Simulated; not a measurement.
## Pb: convergence and level of theory in optics

Settings are changed, step by step, from a base run on Pb.

Main program and level: unnamed code; DFT, PBE, plane-wave PAW, default files, scalar-relativistic, independent-particle optical response without local fields.

**1. The structure**

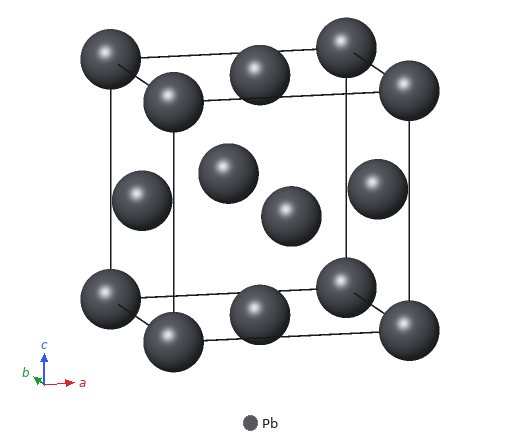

The starting structure, seen slightly off an axis (lead dark grey). This picture shows the conventional cell, with its axes. Some periodic images of atoms are drawn too.

**2. Spectrum**

With the density converged, the vertical transitions are summed over the zone.

Input file input.yaml:

```yaml
crystal:
  lattice:
    - [0.0, 2.47502, 2.47502]
    - [2.47502, 0.0, 2.47502]
    - [2.47502, 2.47502, 0.0]
  atoms:
    - { symbol: Pb, position: [0.0, 0.0, 0.0] }
kpoints:
  mp_grid: { grid: [10, 10, 10] }
scf:
  occupations: { method: fermi_dirac, width: 0.05 }
hamiltonian:
  xc: pbe
  pseudopotentials: { kind: paw }
output:
  optics:
    e_range: [0, 20]
    de: 0.05
    sigma: 0.15
    drude_damping: 0.05
    nscf_kmesh: { grid: [12, 12, 12] }
    bands: { spectra_wanted_up_to: 20 }
```

Started as:

```
$ dft run input.yaml --threads 4 --pin off --max-ram 8192MiB --backend cpu --events-out ev --progress --plain --runs-dir out
```

Numbers of over 12 decimals in the logs are rounded to 6 here.

Log:

```text
[...]
Crystal: 1 atoms, lattice volume = 30.323 Å³
Basis set: ecut = 420 eV, 609 PW (Γ)
Bands: 11, of which v1, the nominal top of the filled ones, is band 7 counted from 1 (6 counted from 0)
[...]
Space group: Fm-3m (ITA 225), of the structure as read, at distance tolerance 3.1e-5 Å
k-points: 47 of 1000
[...]
preconditioner: auto → none  [insulator: Δε(μ)=0.332 eV  Ē_g=19.960 eV  σ=0.050 eV  W_gap=0.60  n_scr=8 (ndim 8)  ℏωp=25.2 eV  f_vac=0.000  D(μ)=0.61/eV (n_scr^D=0)  ε∞_Penn≈2.6]
[...]
SCF 1 converged in 9 iterations: F = -11906.403594 eV  dr2 = 7.26e-13
[...]
SCF converged after 9 iterations
Free energy (F): -11906.403594 eV
[...]
Fermi energy:    11.015879 eV
[...]
(head of the table of spectra)
# intraband_term = drude
# n_periodic_directions = 3
# eps1_interband_at_0(xx yy zz xy xz yz) = 19.149687 19.149687 19.149687 -0.000000 0.000000 0.000000
# eps1_interband_at_0_completed(xx yy zz) = 19.225194 19.225194 19.225194
# k_sum = mesh_cells
# eps2_relative_error = 0.0031
# drude_weight_relative_error = 0.0107
# eps1_interband_at_0_relative_error = 0.0037
# f_sum_interband_n_eff(xx yy zz) = 11.687972 11.687972 11.687972
# f_sum_interband_n_eff_momentum_only(xx yy zz) = 5.363374 5.363374 5.363374
# fermi_ev = 11.002070
# fermi_mp_grid = 12 12 12
# fermi_mp_shift = 0 0 0
# occupation_method = fermi_dirac
# smearing_width_ev = 5e-2
# drude_damping_ev = 5e-2
# drude_plasma_energy_squared_ev2(xx yy zz xy xz yz) = 88.806457 88.806457 88.806457 0.000000 0.000000 0.000000
# drude_plasma_energy_ev(xx yy zz) = 9.423718 9.423718 9.423718
# f_sum_intraband_n_eff(xx yy zz) = 1.952972 1.952972 1.952972
# f_sum_n_eff(xx yy zz) = 13.640944 13.640944 13.640944 of n_electrons = 14.000000
```

Run time: 6.2 s. Hardware: 4 threads of Arm Neoverse V1, shared host; peak memory 0.74 GiB.

Read-outs, printed or worked out from the files:

- main peak of the optical conductivity above 1 eV, first axis: 2.634 eV
- centre of weight of the strongest loss peak in the window: 12.43 eV
- Drude plasma energy, first axis: 9.424 eV
- bands summed: 25
- spectra valid up to: 29.77 eV
- program's estimate of the k-sum error in Im epsilon: 0.31 %
- electrons in the f-sum: 13.64

The Im ε, any direction has structure finer than the step of the table below, so its rows give means over 1 eV, whole bins alone (the curve runs from 0.3 to 20 eV). Peaks (eV: height): 1.9: 32.1.

Table of Im ε, any direction by photon energy; means over each step:

```
photon energy (eV)  Im ε, any direction
                 1                 15.2
                 2                 26.4
                 3                 15.5
                 4                 5.29
                 5                 1.59
                 6                0.695
                 7                0.815
                 8                 1.16
                 9                 1.11
                10                0.832
                11                0.590
                12                0.419
                13                0.329
                14                0.263
                15                0.189
                16                0.158
                17                0.376
                18                0.602
                19                0.717
```

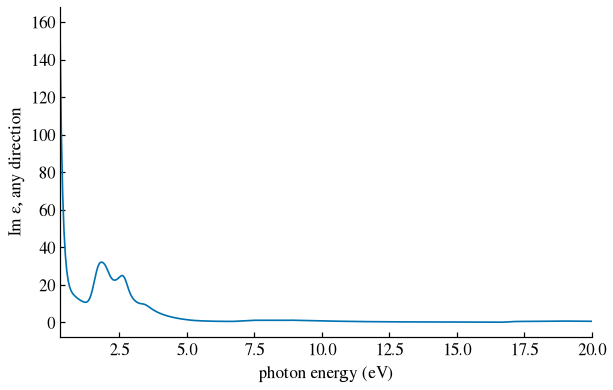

Im ε, any direction, plotted against photon energy.

**3. Functional LDA**

Another local or semilocal functional on the same cell shows how much of the result is the choice of functional.

This step: DFT, LDA, plane-wave PAW, default files, scalar-relativistic, independent-particle optical response without local fields.

Edit input.yaml of step 2 so:

```diff
@@ -12,3 +12,3 @@
 hamiltonian:
-  xc: pbe
+  xc: lda
   pseudopotentials: { kind: paw }
```

Log:

```text
[...]
Crystal: 1 atoms, lattice volume = 30.323 Å³
Basis set: ecut = 420 eV, 609 PW (Γ)
Bands: 11, of which v1, the nominal top of the filled ones, is band 7 counted from 1 (6 counted from 0)
[...]
k-points: 47 of 1000
[...]
SCF 1 converged in 7 iterations: F = -11602.347068 eV  dr2 = 2.48e-12
[...]
SCF converged after 7 iterations
Free energy (F): -11602.347068 eV
[...]
Fermi energy:    10.627916 eV
[...]
(head of the table of spectra)
# intraband_term = drude
# n_periodic_directions = 3
[...]
# eps1_interband_at_0_completed(xx yy zz) = 18.777846 18.777846 18.777846
# k_sum = mesh_cells
# eps2_relative_error = 0.0030
# drude_weight_relative_error = 0.0079
# eps1_interband_at_0_relative_error = 0.0037
# f_sum_interband_n_eff(xx yy zz) = 11.758491 11.758491 11.758491
# f_sum_interband_n_eff_momentum_only(xx yy zz) = 5.411925 5.411925 5.411925
# fermi_ev = 10.618898
# fermi_mp_grid = 12 12 12
# fermi_mp_shift = 0 0 0
# occupation_method = fermi_dirac
# smearing_width_ev = 5e-2
# drude_damping_ev = 5e-2
[...]
# drude_plasma_energy_ev(xx yy zz) = 9.358060 9.358060 9.358060
# f_sum_intraband_n_eff(xx yy zz) = 1.925853 1.925853 1.925853
# f_sum_n_eff(xx yy zz) = 13.684345 13.684345 13.684345 of n_electrons = 14.000000
```

The job ended after 6.1 s (4 threads; peak memory 0.74 GiB).

This step gave:

| Quantity | Value |
| --- | --- |
| main peak of the optical conductivity above 1 eV, first axis | 2.653 eV |
| centre of weight of the strongest loss peak in the window | 12.44 eV |
| Drude plasma energy, first axis | 9.358 eV |
| spectra valid up to | 29.82 eV |
| program's estimate of the k-sum error in Im epsilon | 0.3 % |
| electrons in the f-sum | 13.68 |

The Im ε has structure finer than the step of the table below, so its rows give means over 1 eV, whole bins alone (the curve runs from 0.3 to 20 eV). Peaks (eV: height): base run 1.9: 32.1; functional LDA 1.9: 31.9.

The runs together. The Im ε by photon energy; means over each step:

| photon energy (eV) | base run | functional LDA |
| --- | --- | --- |
| 1 | 15.2 | 14.6 |
| 2 | 26.4 | 26.0 |
| 3 | 15.5 | 15.6 |
| 4 | 5.29 | 5.39 |
| 5 | 1.59 | 1.60 |
| 6 | 0.695 | 0.710 |
| 7 | 0.815 | 0.731 |
| 8 | 1.16 | 1.18 |
| 9 | 1.11 | 1.15 |
| 10 | 0.832 | 0.879 |
| 11 | 0.590 | 0.627 |
| 12 | 0.419 | 0.445 |
| 13 | 0.329 | 0.346 |
| 14 | 0.263 | 0.276 |
| 15 | 0.189 | 0.197 |
| 16 | 0.158 | 0.163 |
| 17 | 0.376 | 0.448 |
| 18 | 0.602 | 0.631 |
| 19 | 0.717 | 0.742 |

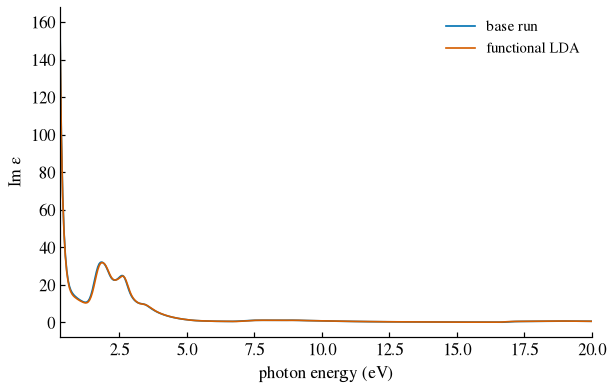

Im ε against photon energy.

The conductivity's main peak above 1 eV goes from 2.63 to 2.65 eV, the Drude plasma energy along the first axis goes from 9.42 to 9.36 eV and the centre of weight of the strongest loss peak stays at 12.4 eV, at about the same cost.

**4. Functional r2SCAN**

The geometry of step 2 again, with the functional and the cutoff changed.

One rung up from the GGA: a meta-GGA.

This step: DFT, r2SCAN, plane-wave PAW, default files, scalar-relativistic, independent-particle optical response without local fields.

Edit input.yaml of step 3 so:

```diff
@@ -12,3 +12,3 @@
 hamiltonian:
-  xc: lda
+  xc: r2scan
   pseudopotentials: { kind: paw }
```

Total energies of two functionals don't compare. The cutoff isn't typed and follows the default for these files.

Log:

```text
[...]
Crystal: 1 atoms, lattice volume = 30.323 Å³
Basis set: ecut = 500 eV, 749 PW (Γ), exchange–correlation on 108×108×108 points (64 copies of the dense FFT grid, shifted against one another)
Bands: 11, of which v1, the nominal top of the filled ones, is band 7 counted from 1 (6 counted from 0)
[...]
k-points: 47 of 1000
[...]
SCF 1 converged in 7 iterations: F = -11920.854295 eV  dr2 = 5.22e-13
[...]
SCF converged after 7 iterations
Free energy (F): -11920.854295 eV
[...]
Fermi energy:    10.953122 eV
[...]
(head of the table of spectra)
# intraband_term = drude
# n_periodic_directions = 3
[...]
# eps1_interband_at_0_completed(xx yy zz) = 17.802607 17.802607 17.802607
# k_sum = mesh_cells
# eps2_relative_error = 0.0010
# drude_weight_relative_error = 0.0060
# eps1_interband_at_0_relative_error = 0.0037
# f_sum_interband_n_eff(xx yy zz) = 12.291530 12.291530 12.291530
# f_sum_interband_n_eff_momentum_only(xx yy zz) = 5.143268 5.143268 5.143268
# fermi_ev = 10.947280
# fermi_mp_grid = 12 12 12
# fermi_mp_shift = 0 0 0
# occupation_method = fermi_dirac
# smearing_width_ev = 5e-2
# drude_damping_ev = 5e-2
[...]
# drude_plasma_energy_ev(xx yy zz) = 9.673442 9.673442 9.673442
# f_sum_intraband_n_eff(xx yy zz) = 2.057849 2.057849 2.057849
# f_sum_n_eff(xx yy zz) = 14.349380 14.349380 14.349380 of n_electrons = 14.000000
```

Wall time 14 s (4 threads); peak memory 0.82 GiB; 52 s of CPU time.

Read-outs, printed or worked out from the files:

- main peak of the optical conductivity above 1 eV, first axis: 2.750 eV
- centre of weight of the strongest loss peak in the window: 12.85 eV
- Drude plasma energy, first axis: 9.673 eV
- spectra valid up to: 31.29 eV
- program's estimate of the k-sum error in Im epsilon: 0.1 %
- electrons in the f-sum: 14.35

The Im ε has structure finer than the step of the table below, so its rows give means over 1 eV, whole bins alone (the curve runs from 0.3 to 20 eV). Peaks (eV: height): base run 1.9: 32.1; functional r2SCAN 1.8: 28.5.

The runs together. The Im ε by photon energy; means over each step:

```
photon energy (eV)  base run  functional r2SCAN
                 1      15.2               14.0
                 2      26.4               24.9
                 3      15.5               16.3
                 4      5.29               6.24
                 5      1.59               1.96
                 6     0.695              0.766
                 7     0.815              0.612
                 8      1.16               1.07
                 9      1.11               1.08
                10     0.832              0.935
                11     0.590              0.684
                12     0.419              0.486
                13     0.329              0.360
                14     0.263              0.295
                15     0.189              0.224
                16     0.158              0.171
                17     0.376              0.154
                18     0.602              0.487
                19     0.717              0.607
```

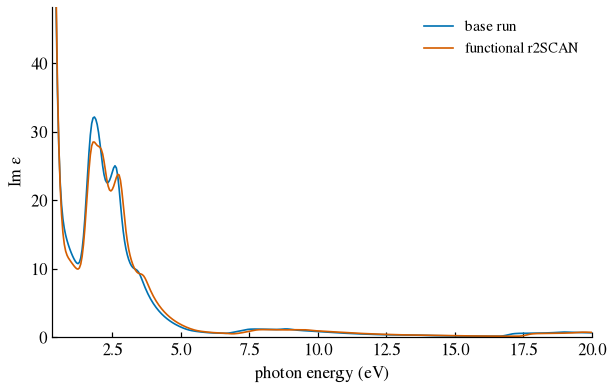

Im ε against photon energy.

The conductivity's main peak above 1 eV goes from 2.63 to 2.75 eV, the Drude plasma energy along the first axis goes from 9.42 to 9.67 eV and the centre of weight of the strongest loss peak goes from 12.4 to 12.8 eV, at 2.2 times the base run's time.

**5. Spin-orbit coupling**

Does spin-orbit coupling matter here? It needs spinor wave functions, so it costs several times more.

This step: DFT, PBE, plane-wave PAW, default files, with spin-orbit coupling, independent-particle optical response without local fields.

Edit input.yaml of step 4 so:

```diff
@@ -12,4 +12,7 @@
 hamiltonian:
-  xc: r2scan
-  pseudopotentials: { kind: paw }
+  xc: pbe
+  pseudopotentials: { kind: paw_fr }
+magnetization:
+  noncollinear: true
+  spin_orbit: true
 output:
```

Log:

```text
[...]
Crystal: 1 atoms, lattice volume = 30.323 Å³
Basis set: ecut = 420 eV, 609 PW (Γ)
Bands: 22, of which v1, the nominal top of the filled ones, is band 14 counted from 1 (13 counted from 0)
[...]
k-points: 47 of 1000
[...]
SCF 1 converged in 8 iterations: F = -11945.091079 eV  dr2 = 9.69e-13
[...]
SCF converged after 8 iterations
Magnetization: |M| = 0.0000 μB,  M = (+0.0000, +0.0000, +0.0000) μB
[...]
Free energy (F): -11945.091079 eV
[...]
Fermi energy:    10.811988 eV
[...]
(head of the table of spectra)
# intraband_term = drude
# n_periodic_directions = 3
[...]
# eps1_interband_at_0_completed(xx yy zz) = 16.159233 16.159233 16.159233
# k_sum = mesh_cells
# eps2_relative_error = 0.0030
# drude_weight_relative_error = 0.0021
# eps1_interband_at_0_relative_error = 0.0037
# f_sum_interband_n_eff(xx yy zz) = 11.930047 11.930047 11.930047
# f_sum_interband_n_eff_momentum_only(xx yy zz) = 5.547182 5.547182 5.547182
# fermi_ev = 10.856137
# fermi_mp_grid = 12 12 12
# fermi_mp_shift = 0 0 0
# occupation_method = fermi_dirac
# smearing_width_ev = 5e-2
# drude_damping_ev = 5e-2
[...]
# drude_plasma_energy_ev(xx yy zz) = 8.760537 8.760537 8.760537
# f_sum_intraband_n_eff(xx yy zz) = 1.687769 1.687769 1.687769
# f_sum_n_eff(xx yy zz) = 13.617816 13.617816 13.617816 of n_electrons = 14.000000
```

It took 46 s on 4 threads; peak memory 1.3 GiB.

Numbers from this step:

- main peak of the optical conductivity above 1 eV, first axis: 2.712 eV
- centre of weight of the strongest loss peak in the window: 12.34 eV
- Drude plasma energy, first axis: 8.761 eV
- bands summed: 50
- spectra valid up to: 29.97 eV
- program's estimate of the k-sum error in Im epsilon: 0.3 %
- electrons in the f-sum: 13.62

The Im ε has structure finer than the step of the table below, so its rows give means over 1 eV, whole bins alone (the curve runs from 0.3 to 20 eV). Peaks (eV: height): base run 1.9: 32.1; spin-orbit coupling 2.1: 29.1.

The runs together. The Im ε by photon energy; means over each step:

| photon energy (eV) | base run | spin-orbit coupling |
| --- | --- | --- |
| 1 | 15.2 | 11.5 |
| 2 | 26.4 | 21.8 |
| 3 | 15.5 | 16.8 |
| 4 | 5.29 | 6.34 |
| 5 | 1.59 | 2.50 |
| 6 | 0.695 | 0.924 |
| 7 | 0.815 | 1.17 |
| 8 | 1.16 | 1.34 |
| 9 | 1.11 | 1.22 |
| 10 | 0.832 | 0.952 |
| 11 | 0.590 | 0.648 |
| 12 | 0.419 | 0.460 |
| 13 | 0.329 | 0.344 |
| 14 | 0.263 | 0.297 |
| 15 | 0.189 | 0.231 |
| 16 | 0.158 | 0.432 |
| 17 | 0.376 | 0.480 |
| 18 | 0.602 | 0.564 |
| 19 | 0.717 | 0.680 |

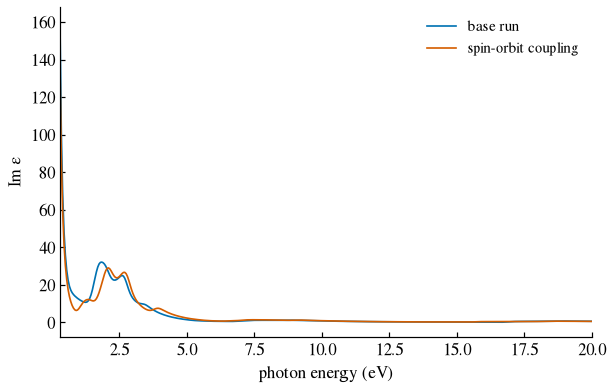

Im ε, plotted against photon energy.

The conductivity's main peak above 1 eV goes from 2.63 to 2.71 eV, the Drude plasma energy along the first axis goes from 9.42 to 8.76 eV and the centre of weight of the strongest loss peak goes from 12.4 to 12.3 eV, at 7.4 times the base run's time.

**6. The ladder**

Times are for 4 threads of Arm Neoverse V1, shared host. The runs compared:

```csv
no.,run,"Drude plasma energy, first axis (eV)","main peak of the optical conductivity above 1 eV, first axis (eV)",centre of weight of the strongest loss peak in the window (eV),time,memory (GiB)
1,spectrum,9.424,2.634,12.43,6.2 s,0.74
2,functional LDA,9.358,2.653,12.44,6.1 s,0.74
3,functional r2SCAN,9.673,2.750,12.85,14 s,0.82
4,spin-orbit coupling,8.761,2.712,12.34,46 s,1.3
```

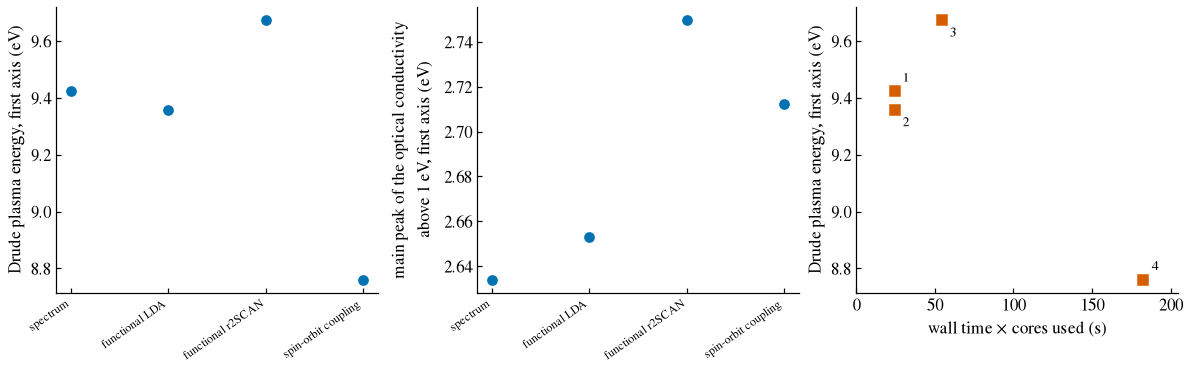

The series as plots; the last panel sets the first result against cost, with the runs numbered as in the table.

**7. Outcome**

| Property | Result |
| --- | --- |
| main peak of the optical conductivity above 1 eV, first axis | 2.63 eV |
| Drude plasma energy, first axis | 9.42 eV |
| centre of weight of the strongest loss peak in the window, first axis | 12.4 eV |

What this shows: The Drude plasma energy along the first axis moves most in “spin-orbit coupling” (-7 %) and “functional r2SCAN” (+3 %). It changes by under 1 % in “functional LDA”. Along x the bare Drude plasma energy is 9.4 eV; Re ε first rises through zero at 12.19 eV, higher, since interband strength adds to the carriers'. Across the runs of step 6 the Drude plasma energy, first axis runs from 8.76 eV (spin-orbit coupling) to 9.67 eV (functional r2SCAN), while the wall time spans a factor of 7.5. In the base run ε includes the program's bounded estimate of what the bands above those summed add. The carriers' damping of 0.05 eV is typed, not computed; at 0.8 eV the carriers give 58 % of Im ε along the first axis; the rest comes from the sum over bands, which at low energy also holds close bands and the noise of the mesh. Spin-orbit coupling is left out of the base run although heavy atoms are present. The Fermi-Dirac width of 0.05 eV acts as an electron temperature of 580 K in the carriers' term.

[Logs are printed without paths, hosts, clocks, repeated set-up lines and the standing remarks that a program may print on its own settings, such as how far it seeks lower states.]

[Hosts, paths, dates, database ids (printed as entryN), source tags and the programs' standing remarks are cut or masked in the printed files.]
